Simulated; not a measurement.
Al6Ru4HC: single-point calculation

System: Al6Ru4HC (slab, 12 atoms in the cell).
Method: DFT, PBE, plane waves, PAW, no spin polarisation.

The structure derives from a Materials Project entry.

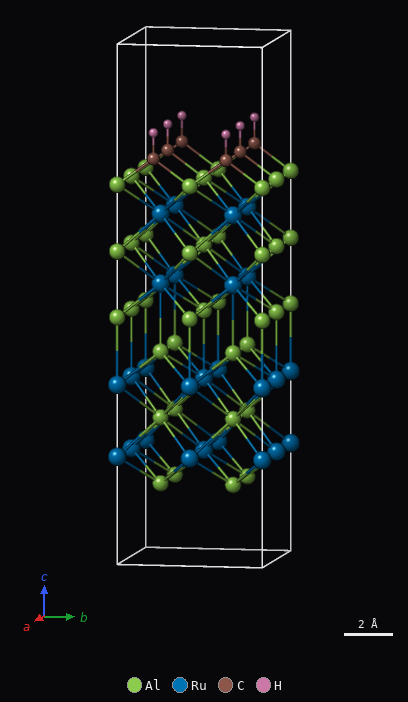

Fig. 1: The input geometry (ball-and-stick view of the 2 × 2 repeat of the cell, with the vacuum cut short, seen slightly off an axis).

### Input
```yaml
crystal:
  lattice:
    - [3.1015629184, 0.0, 0.0]
    - [0.0, 3.1015629184, 0.0]
    - [0.0, 0.0, 32.8482469961]
  atoms:
    - { symbol: Al, position: [0.5, 0.5, 0.2587657114] }
    - { symbol: Ru, position: [0.0, 0.0, 0.2971946568] }
    - { symbol: Al, position: [0.5, 0.5, 0.343526074] }
    - { symbol: Ru, position: [0.0, 0.0, 0.389857491] }
    - { symbol: Al, position: [0.5, 0.5, 0.4282864365] }
    - { symbol: Al, position: [0.0, 0.0, 0.47666593] }
    - { symbol: Ru, position: [0.5, 0.5, 0.5158993391] }
    - { symbol: Al, position: [0.0, 0.0, 0.5614272929] }
    - { symbol: Ru, position: [0.5, 0.5, 0.6057482822] }
    - { symbol: Al, position: [0.0, 0.0, 0.6474287531] }
    - { symbol: C, position: [0.0, 0.5, 0.6817436283] }
    - { symbol: H, position: [0.0, 0.5, 0.7151987802] }
basis:
  ecutwfc: 420
kpoints:
  mp_grid: { grid: [9, 9, 1] }
hamiltonian:
  xc: pbe
scf:
  occupations: { method: methfessel_paxton, width: 0.01 }
output:
  forces: true
  eigenvalues: true
efield:
  axis: 3
  dipole_correction: true
  ramp_width: 0.04
```

Run on 1 thread of Arm Neoverse V2, 24 GiB of memory available, shared host.

Run as:
```bash
dft run input.yaml --threads 1 --pin off --max-ram 2560MiB --backend cpu --events-out ev --progress --plain --runs-dir out
```

### What the program printed
```
Engine: dft, aarch64-unknown-linux-gnu
Pseudopotentials: kind: paw
Pseudopotential: Al, paw, valence charge 3, recommended cutoff 420 eV (normal), Al.paw
Pseudopotential: Ru, paw, valence charge 16, recommended cutoff 420 eV (normal), Ru.paw
Pseudopotential: C, paw, valence charge 4, recommended cutoff 420 eV (normal), C.paw
Pseudopotential: H, paw, valence charge 1, recommended cutoff 420 eV (normal), H.paw
Functional definition: PBE
  parameter kappa = 0.804
  parameter beta = 0.06672455060314922
  exchange = pbe_x(kappa = kappa, mu = beta*pi^2/3)
  correlation = pbe_c(beta = beta)
Crystal: 12 atoms, lattice volume = 315.990 Å³
Basis set: ecut = 420 eV, 6205 PW (Γ), exchange–correlation on 48×48×450 points (8 copies of the dense FFT grid, shifted against one another)
Bands: 56, of which v1, the nominal top of the filled ones, is band 44 counted from 1 (43 counted from 0)
Symmetry: 4 space group operations
Space group: Pmm2 (ITA 25), of the structure as read, at distance tolerance 6.8e-5 Å
k-points: 25 of 81
Non-local potential: Al, projectors of the file, l = 0: 2, l = 1: 2, l = 2: 1
Non-local potential: Ru, projectors of the file, l = 0: 3, l = 1: 2, l = 2: 2, l = 3: 1
Non-local potential: C, projectors of the file, l = 0: 2, l = 1: 2, l = 2: 1
Non-local potential: H, projectors of the file, l = 0: 2, l = 1: 1
PAW form: soft (Blöchl's): semilocal exchange-correlation on the pseudo side does not see the compensation charge
PAW one-centre angular grid: Al, 110 points (default); XC on 64 Gauss nodes
PAW one-centre angular grid: Ru, 590 points (default); XC on 64 Gauss nodes
PAW one-centre angular grid: C, 110 points (default); XC on 64 Gauss nodes
PAW one-centre angular grid: H, 110 points (default); XC on 64 Gauss nodes
Initial density: superposition of atomic densities (neutral atoms: chi_scale 0, normalization atom), corrected by the library's trained network
Initial wavefunctions: pseudopotential atomic-orbital guess
Functional: x = pbe(κ = 0.804, μ = 0.2195149727645171), c = pbe(β = 0.06672455060314922)
SCF iter   1: F=—  HF=-27009.562755 eV  |F-HF|=—  |Δ(HF+E_count)|=         —  Δρ=1.01e-2  dr2=5.10e0  ethr=1.77e-3  p=-0.002 e·Å  D=-8.96e-4 V/Å  ΔV_dip=0.03 eV  dr2_dipole=3.19e0  V_vac-E_F(+/−)=3.92/3.89 eV  ⟨swp⟩=9.2  Hψ=6719  notcnv=0  defer=34
efield: sawtooth ramp at fractional position 0.9670 (placed from the atoms, in the widest stretch of the axis that holds none; the zero of the levels goes with the place), width 0.0400; the density the first Hamiltonian is built on has a dipole p = -0.002 e·Å; the dipole correction subtracts the counter field D = -8.96e-4 V/Å, which shifts the + side's vacuum level by +0.03 eV against the − side's; the planar-averaged density in the ramp window peaks in size at 2.0e-5 e/Å³
preconditioner: auto → LDOS  [insulator: Δε(μ)=0.008 eV  Ē_g=6.353 eV  σ=0.010 eV  W_gap=0.63  n_scr=58 (ndim 8)  ℏωp=15.5 eV  f_vac=0.475  D(μ)=12.13/eV (n_scr^D=94)  ε∞_Penn≈6.9  β→1.0]
SCF iter   2: F=—  HF=-27009.547693 eV  |F-HF|=—  |Δ(HF+E_count)|=   1.51e-2  S|Δr|=    0.00e0  Δρ=1.29e-2  dr2=2.08e0  ethr=1.77e-3  p=-0.061 e·Å  D=-3.50e-2 V/Å  ΔV_dip=1.15 eV  dr2_dipole=6.20e-1  V_vac-E_F(+/−)=4.20/3.05 eV  ⟨swp⟩=2.3  Hψ=2276  notcnv=0  defer=149
SCF iter   3: F=—  HF=-27009.441970 eV  |F-HF|=—  |Δ(HF+E_count)|=   1.06e-1  S|Δr|=    0.00e0  Δρ=5.91e-3  dr2=2.42e-1  ethr=1.77e-3  p=-0.052 e·Å  D=-3.00e-2 V/Å  ΔV_dip=0.99 eV  dr2_dipole=4.49e-3  V_vac-E_F(+/−)=4.22/3.24 eV  ⟨swp⟩=1.7  Hψ=1294  notcnv=0  defer=149
SCF iter   4: F=—  HF=-27009.428924 eV  |F-HF|=—  |Δ(HF+E_count)|=   1.30e-2  S|Δr|=    0.00e0  Δρ=3.15e-3  dr2=2.98e-1  ethr=2.78e-4  p=-0.056 e·Å  D=-3.20e-2 V/Å  ΔV_dip=1.05 eV  dr2_dipole=1.49e-1  V_vac-E_F(+/−)=4.32/3.27 eV  ⟨swp⟩=2.1  Hψ=2173  notcnv=0  defer=153
SCF iter   5: F=—  HF=-27009.429613 eV  |F-HF|=—  |Δ(HF+E_count)|=   6.89e-4  S|Δr|=    0.00e0  Δρ=3.66e-3  dr2=4.02e-1  ethr=2.78e-4  p=-0.060 e·Å  D=-3.43e-2 V/Å  ΔV_dip=1.13 eV  dr2_dipole=2.36e-1  V_vac-E_F(+/−)=4.35/3.22 eV  ⟨swp⟩=1.3  Hψ=1295  notcnv=0  defer=153
SCF iter   6: F=—  HF=-27009.422704 eV  |F-HF|=—  |Δ(HF+E_count)|=   6.91e-3  S|Δr|=    0.00e0  Δρ=7.26e-4  dr2=1.09e-2  ethr=2.78e-4  p=-0.057 e·Å  D=-3.25e-2 V/Å  ΔV_dip=1.07 eV  dr2_dipole=4.84e-4  V_vac-E_F(+/−)=4.34/3.27 eV  ⟨swp⟩=1.1  Hψ=1397  notcnv=0  defer=153
SCF iter   7: F=—  HF=-27009.422272 eV  |F-HF|=—  |Δ(HF+E_count)|=   4.33e-4  S|Δr|=    0.00e0  Δρ=6.47e-4  dr2=1.71e-2  ethr=1.25e-5  p=-0.057 e·Å  D=-3.27e-2 V/Å  ΔV_dip=1.07 eV  dr2_dipole=1.32e-2  V_vac-E_F(+/−)=4.35/3.28 eV  ⟨swp⟩=2.2  Hψ=2072  notcnv=0  defer=152
SCF iter   8: F=—  HF=-27009.422235 eV  |F-HF|=—  |Δ(HF+E_count)|=   3.67e-5  S|Δr|=    0.00e0  Δρ=9.16e-4  dr2=2.87e-2  ethr=1.25e-5  p=-0.058 e·Å  D=-3.33e-2 V/Å  ΔV_dip=1.09 eV  dr2_dipole=1.30e-2  V_vac-E_F(+/−)=4.37/3.27 eV  ⟨swp⟩=1.3  Hψ=1265  notcnv=0  defer=152
SCF iter   9: F=—  HF=-27009.422168 eV  |F-HF|=—  |Δ(HF+E_count)|=   6.65e-5  S|Δr|=    0.00e0  Δρ=4.44e-4  dr2=1.31e-2  ethr=1.25e-5  p=-0.058 e·Å  D=-3.33e-2 V/Å  ΔV_dip=1.09 eV  dr2_dipole=1.03e-2  V_vac-E_F(+/−)=4.37/3.28 eV  ⟨swp⟩=1.1  Hψ=1292  notcnv=0  defer=157
SCF iter  10: F=—  HF=-27009.422153 eV  |F-HF|=—  |Δ(HF+E_count)|=   1.50e-5  S|Δr|=    0.00e0  Δρ=1.93e-4  dr2=1.97e-3  ethr=1.25e-5  p=-0.059 e·Å  D=-3.37e-2 V/Å  ΔV_dip=1.11 eV  dr2_dipole=1.71e-3  V_vac-E_F(+/−)=4.38/3.27 eV  ⟨swp⟩=1.2  Hψ=1247  notcnv=0  defer=157
SCF iter  11: F=—  HF=-27009.422163 eV  |F-HF|=—  |Δ(HF+E_count)|=   9.77e-6  S|Δr|=    0.00e0  Δρ=3.84e-4  dr2=7.56e-3  ethr=2.27e-6  p=-0.059 e·Å  D=-3.39e-2 V/Å  ΔV_dip=1.11 eV  dr2_dipole=5.52e-3  V_vac-E_F(+/−)=4.39/3.27 eV  ⟨swp⟩=1.1  Hψ=1268  notcnv=0  defer=157  recentre
SCF iter  12: F=—  HF=-27009.422136 eV  |F-HF|=—  |Δ(HF+E_count)|=   2.70e-5  S|Δr|=    0.00e0  Δρ=1.70e-4  dr2=1.78e-3  ethr=2.27e-6  p=-0.060 e·Å  D=-3.43e-2 V/Å  ΔV_dip=1.13 eV  dr2_dipole=1.33e-3  V_vac-E_F(+/−)=4.40/3.27 eV  ⟨swp⟩=1.1  Hψ=1245  notcnv=0  defer=157
SCF iter  13: F=—  HF=-27009.422136 eV  |F-HF|=—  |Δ(HF+E_count)|=   4.15e-7  S|Δr|=    0.00e0  Δρ=4.52e-5  dr2=1.98e-5  ethr=2.05e-6  p=-0.061 e·Å  D=-3.47e-2 V/Å  ΔV_dip=1.14 eV  dr2_dipole=5.07e-6  V_vac-E_F(+/−)=4.40/3.26 eV  ⟨swp⟩=1.1  Hψ=1245  notcnv=0  defer=157
SCF iter  14: F=—  HF=-27009.421986 eV  |F-HF|=—  |Δ(HF+E_count)|=   1.50e-4  S|Δr|=    0.00e0  Δρ=3.60e-5  dr2=1.11e-5  ethr=2.27e-8  p=-0.061 e·Å  D=-3.48e-2 V/Å  ΔV_dip=1.14 eV  dr2_dipole=8.92e-7  V_vac-E_F(+/−)=4.41/3.26 eV  ⟨swp⟩=2.0  Hψ=1964  notcnv=0  defer=157
SCF iter  15: F=—  HF=-27009.421987 eV  |F-HF|=—  |Δ(HF+E_count)|=   1.25e-6  S|Δr|=    0.00e0  Δρ=3.44e-5  dr2=6.57e-6  ethr=1.28e-8  p=-0.061 e·Å  D=-3.47e-2 V/Å  ΔV_dip=1.14 eV  dr2_dipole=3.70e-7  V_vac-E_F(+/−)=4.40/3.26 eV  ⟨swp⟩=2.2  Hψ=1795  notcnv=0  defer=157
SCF iter  16: F=—  HF=-27009.421987 eV  |F-HF|=—  |Δ(HF+E_count)|=   1.96e-7  S|Δr|=    0.00e0  Δρ=2.78e-5  dr2=4.11e-6  ethr=7.56e-9  p=-0.060 e·Å  D=-3.46e-2 V/Å  ΔV_dip=1.14 eV  dr2_dipole=3.16e-7  V_vac-E_F(+/−)=4.40/3.26 eV  ⟨swp⟩=1.0  Hψ=1242  notcnv=0  defer=157
SCF iter  17: F=—  HF=-27009.421987 eV  |F-HF|=—  |Δ(HF+E_count)|=   1.96e-7  S|Δr|=    0.00e0  Δρ=2.15e-5  dr2=2.87e-6  ethr=4.72e-9  p=-0.061 e·Å  D=-3.47e-2 V/Å  ΔV_dip=1.14 eV  dr2_dipole=8.37e-7  V_vac-E_F(+/−)=4.40/3.26 eV  ⟨swp⟩=1.8  Hψ=1326  notcnv=0  defer=157
SCF iter  18: F=—  HF=-27009.421987 eV  |F-HF|=—  |Δ(HF+E_count)|=   3.75e-7  S|Δr|=    0.00e0  Δρ=1.66e-5  dr2=1.11e-6  ethr=3.30e-9  p=-0.061 e·Å  D=-3.47e-2 V/Å  ΔV_dip=1.14 eV  dr2_dipole=5.06e-8  V_vac-E_F(+/−)=4.40/3.27 eV  ⟨swp⟩=1.1  Hψ=1244  notcnv=0  defer=157
SCF iter  19: F=—  HF=-27009.421987 eV  |F-HF|=—  |Δ(HF+E_count)|=   4.16e-7  S|Δr|=    0.00e0  Δρ=1.13e-5  dr2=5.87e-7  ethr=1.28e-9  p=-0.061 e·Å  D=-3.47e-2 V/Å  ΔV_dip=1.14 eV  dr2_dipole=2.02e-11  V_vac-E_F(+/−)=4.40/3.27 eV  ⟨swp⟩=2.0  Hψ=1849  notcnv=0  defer=157
SCF iter  20: F=—  HF=-27009.421987 eV  |F-HF|=—  |Δ(HF+E_count)|=   1.68e-7  S|Δr|=    0.00e0  Δρ=8.64e-6  dr2=4.90e-7  ethr=6.74e-10  p=-0.061 e·Å  D=-3.47e-2 V/Å  ΔV_dip=1.14 eV  dr2_dipole=3.30e-8  V_vac-E_F(+/−)=4.40/3.27 eV  ⟨swp⟩=1.2  Hψ=1266  notcnv=0  defer=157
SCF iter  21: F=—  HF=-27009.421988 eV  |F-HF|=—  |Δ(HF+E_count)|=   1.47e-7  S|Δr|=    0.00e0  Δρ=7.30e-6  dr2=5.75e-7  ethr=5.63e-10  p=-0.061 e·Å  D=-3.47e-2 V/Å  ΔV_dip=1.14 eV  dr2_dipole=2.26e-7  V_vac-E_F(+/−)=4.40/3.27 eV  ⟨swp⟩=1.3  Hψ=1249  notcnv=0  defer=157
SCF iter  22: F=—  HF=-27009.421988 eV  |F-HF|=—  |Δ(HF+E_count)|=   5.44e-8  S|Δr|=    0.00e0  Δρ=5.58e-6  dr2=2.30e-7  ethr=5.63e-10  p=-0.061 e·Å  D=-3.47e-2 V/Å  ΔV_dip=1.14 eV  dr2_dipole=2.17e-8  V_vac-E_F(+/−)=4.40/3.27 eV  ⟨swp⟩=1.1  Hψ=1258  notcnv=0  defer=157
SCF iter  23: F=—  HF=-27009.421988 eV  |F-HF|=—  |Δ(HF+E_count)|=   1.44e-8  S|Δr|=    0.00e0  Δρ=5.24e-6  dr2=2.21e-7  ethr=2.65e-10  p=-0.061 e·Å  D=-3.47e-2 V/Å  ΔV_dip=1.14 eV  dr2_dipole=7.05e-9  V_vac-E_F(+/−)=4.40/3.27 eV  ⟨swp⟩=1.4  Hψ=1369  notcnv=0  defer=157
SCF iter  24: F=—  HF=-27009.421988 eV  |F-HF|=—  |Δ(HF+E_count)|=   5.14e-9  S|Δr|=    0.00e0  Δρ=3.58e-6  dr2=1.17e-7  ethr=2.54e-10  p=-0.061 e·Å  D=-3.47e-2 V/Å  ΔV_dip=1.14 eV  dr2_dipole=1.15e-9  V_vac-E_F(+/−)=4.40/3.27 eV  ⟨swp⟩=1.3  Hψ=1268  notcnv=0  defer=157
SCF iter  25: F=-27009.421988 eV  HF=-27009.421988 eV  |F-HF|=3.72e-8  |Δ(HF+E_count)|=   1.72e-8  S|Δr|=    0.00e0  Δρ=2.01e-6  dr2=3.78e-8  ethr=1.15e-10  p=-0.061 e·Å  D=-3.47e-2 V/Å  ΔV_dip=1.14 eV  dr2_dipole=8.80e-14  V_vac-E_F(+/−)=4.40/3.27 eV  ⟨swp⟩=19.4  Hψ=6774  notcnv=0
SCF 1 converged in 25 iterations: F = -27009.421988 eV  dr2 = 3.78e-8
  greatest PAW one-centre occupation: 0.999 electrons in one spin orbital (limit 2), on the Ru atom at site 8 (counted from 0), in its partial waves of l = 0
```

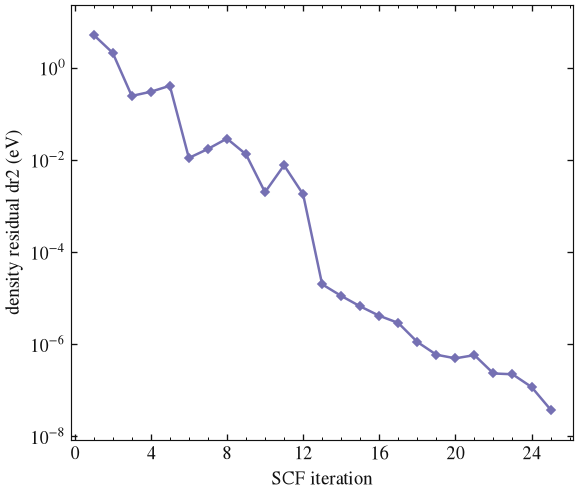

Fig. 2: Convergence of the self-consistent field: density residual dr2 against the SCF iteration. The residual comes down, with one marked jump up, by a factor of about 4, at step 11.

```
SCF converged after 25 iterations
Stability not checked: this state was not tested for a lower state beside it, because cold or Methfessel-Paxton smearing, or corrected tetrahedra, fill the levels in a way that the test cannot read (fill_not_monotonic; see scf.lower_state_search)
Free energy (F): -27009.421988 eV
Harris-Foulkes:  -27009.421988 eV  (|F-HF|=3.72e-8)
Internal energy: -27009.421585 eV  (E = F + TS)
E sigma→0 (E₀):  -27009.421887 eV
Entropy (-TS):   -0.000403 eV (-0.034 meV/atom)
Fermi energy:    4.401856 eV
Dipole field:    D = -0.034671 V/Å  (p = -0.060545 e·Å, saw-weighted, corrected)
Work function:   Φ+ = 4.4045 eV   Φ− = 3.2656 eV
Levels:          The Fermi level and band energies are counted from a zero that moves with the ramp; work functions are not
--- Per-component energies (eV) ---
  E_band       = -1376.117986
  E_kinetic    = 2315.461967
  E_local      = -126291.057242  (includes V_loc(G=0)·N_el)
  E_nonlocal   = 1468.247879
  E_hartree    = 61631.273359
  E_xc         = -1062.246862
  E_vxc        = -1207.543730  (∫ρ·V_xc dr)
  E_paw        = -16751.056251  (= ΣΔE_a)
  E_vpaw       = -921.718744  (= ΣTr[D̂ρ^β])
  E_aug_tail   = -0.002001  (compensation charges beyond the density's cutoff)
  E_efield     = 0.001050  (sawtooth field / dipole correction)
  E_vefield    = -2.090914  (∫n·V_field dr)
  E_ewald      = 51679.956515
  E_smearing   = -0.000403  (= −TS)
  E_closure    = 0.000000  (closes the sum)
  Σ components = -27009.421988   (vs F -27009.421988, Δ=0.00e0)
--- Forces (eV/Å), atoms counted from 1 ---
  atom   1  Al     0.00000000     0.00000000     0.57178236
  atom   2  Ru     0.00000000     0.00000000    -0.62268244
  atom   3  Al     0.00000000     0.00000000     0.15534218
  atom   4  Ru     0.00000000     0.00000000    -0.23741467
  atom   5  Al     0.00000000     0.00000000     0.11879483
  atom   6  Al     0.00000000     0.00000000     0.00337824
  atom   7  Ru     0.00000000     0.00000000     0.02531246
  atom   8  Al     0.00000000     0.00000000    -0.02171106
  atom   9  Ru     0.00000000     0.00000000    -0.04289667
  atom  10  Al     0.00000000     0.00000000     0.01323780
  atom  11  C      0.00000000     0.00000000     0.04363288
  atom  12  H      0.00000000     0.00000000    -0.00683560
  max |Σ_I F_I| component: 5.97e-5 eV/Å
--- Band table (eV; the first three rows and the last of 25) ---
  k-point 0: bands = ["-67.5264", "-67.4058", "-67.3973", "-67.3253", "-37.5526", "-37.5497", "-37.5263", "-37.4513", "-37.4097", "-37.4064", "-37.4039", "-37.4017", "-37.3889", "-37.3523", "-37.3309", "-37.2836", "-7.4665", "-5.5154", "-4.6312", "-4.0211", "-2.9746", "-2.0105", "-0.8153", "-0.2358", "0.8437", "0.9685", "0.9869", "1.1470", "1.3779", "1.5660", "2.8639", "2.9090", "2.9283", "3.0048", "3.0251", "3.6476", "3.7071", "3.8226", "3.8912", "4.1003", "4.2731", "4.3057", "4.4458", "4.6948", "5.0821", "5.3058", "5.8784", "7.1327", "7.7654", "8.1009", "8.3719", "8.9413", "9.0776", "9.0817", "9.6381", "9.8866"]
  k-point 1: bands = ["-67.5252", "-67.4047", "-67.3962", "-67.3242", "-37.5665", "-37.5512", "-37.5245", "-37.4494", "-37.4264", "-37.4185", "-37.4050", "-37.4023", "-37.3875", "-37.3689", "-37.3293", "-37.2821", "-7.3527", "-5.3133", "-4.4209", "-3.8353", "-2.7894", "-1.9076", "-0.7176", "-0.0941", "0.9028", "1.0157", "1.0530", "1.1968", "1.4428", "1.6137", "2.3829", "2.7631", "2.9730", "3.0637", "3.1255", "3.3907", "3.5653", "3.7247", "3.8364", "3.9192", "4.0152", "4.0817", "4.2325", "4.2328", "5.3384", "5.4324", "5.9536", "7.2553", "7.8330", "7.9759", "8.2928", "8.5701", "8.9812", "9.2395", "9.4252", "9.7513"]
  k-point 2: bands = ["-67.5224", "-67.4019", "-67.3934", "-67.3214", "-37.6090", "-37.5475", "-37.5198", "-37.4686", "-37.4607", "-37.4446", "-37.4108", "-37.4013", "-37.3981", "-37.3839", "-37.3254", "-37.2785", "-7.0378", "-4.7224", "-3.8134", "-3.3081", "-2.2829", "-1.6490", "-0.4880", "0.2813", "0.8202", "1.0537", "1.1335", "1.2153", "1.4173", "1.6559", "2.0195", "2.3998", "2.7593", "3.0574", "3.0898", "3.1562", "3.2922", "3.3069", "3.4614", "3.4980", "3.5225", "3.6698", "3.9029", "4.0337", "5.6278", "5.7221", "6.1348", "6.5411", "7.1722", "7.4848", "8.2833", "8.3448", "9.0240", "9.1838", "9.3281", "9.8674"]
  k-point 24: bands = ["-67.5079", "-67.3875", "-67.3790", "-67.3070", "-37.6747", "-37.6718", "-37.5312", "-37.5278", "-37.5233", "-37.5100", "-37.4973", "-37.4731", "-37.4216", "-37.4049", "-37.3778", "-37.3058", "-5.6039", "-1.6741", "-1.5399", "-0.9906", "-0.8657", "-0.5042", "-0.0582", "0.1618", "0.4314", "0.6196", "0.8996", "1.1861", "1.4149", "1.6221", "1.7608", "2.0178", "2.3010", "2.6641", "2.7935", "3.0990", "3.3588", "3.5498", "4.3387", "4.3978", "4.8539", "5.0474", "5.1781", "5.5179", "5.5608", "5.7275", "5.7881", "6.0939", "6.2780", "6.6575", "7.1493", "7.9321", "8.2200", "8.2992", "8.6693", "8.8810"]
```

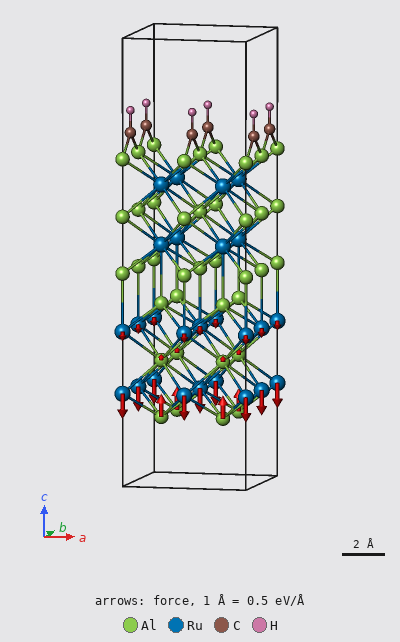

Fig. 3: Forces on the atoms as red arrows (ball-and-stick view of the 2 × 2 repeat of the cell, with the vacuum cut short, seen slightly off an axis); the smallest are left out. The largest act on Ru2 (0.62 eV/Å); Al1 (0.57 eV/Å); Ru4 (0.24 eV/Å). Atoms are counted from 1 in the order of the input and aren't labelled in the picture. The geometry is not a stationary point of this energy.

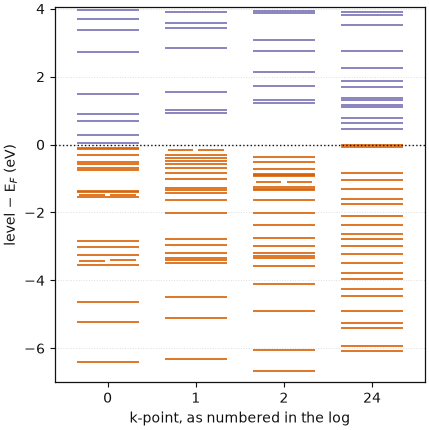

Fig. 4: Kohn–Sham levels near the Fermi level (dotted) at the few k-points that the log prints; levels within 0.02 eV of each other stand side by side. The system is metallic on the full mesh.

### Summary

- outcome: converged
- electrons treated: 87
- free energy: −27009.4220 eV
- Fermi energy: 4.402 eV
- gap on the k-point mesh: none (metallic)
- largest force (length of the vector): 0.623 eV/Å
- wall time: 66 s
- peak memory: 0.64 GiB

### Notes

Settings chosen away from the usual ones: scf.occupations.method set to methfessel_paxton (from gaussian); scf.occupations.width set to 0.01 (from 0.1).
